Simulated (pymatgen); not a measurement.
# Powder pattern of DySb

DySb is cubic, space group Fm3̄m (No. 225). What is shown is a simulation from the crystal structure: neutrons of 1.494 Å, from 0° to 145°, kinematic theory, B factors of 1.0 to 1.1 Å². Lines under 1 % of the strongest are left out.

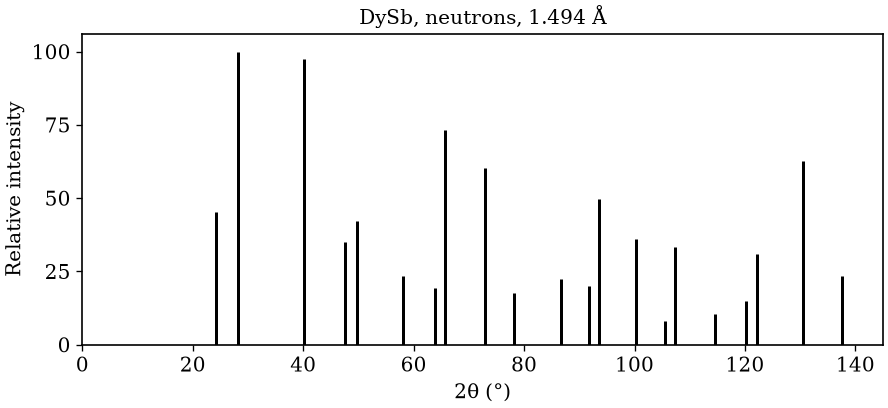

**Where would the line at 49.74° stand with neutrons of 1.8 Å?** The spacing stays at 1.776 Å, so sin θ = 1.8 / (2 × 1.776) = 0.5068 and 2θ = 60.9°.

**The line at 49.74° is (222). How long is the edge of the cubic cell?** a = d√12 = 1.776 × 3.464 = 6.15 Å.

**Which spacing of lattice planes gives the strongest line?** d = λ / (2 sin θ) = 1.4940 / (2 × sin 14.050°) = 3.077 Å; the planes are (200).

Run time: 2.8 s on 1 thread of Arm Neoverse N1, shared host (pymatgen, neutron powder pattern, DySb).
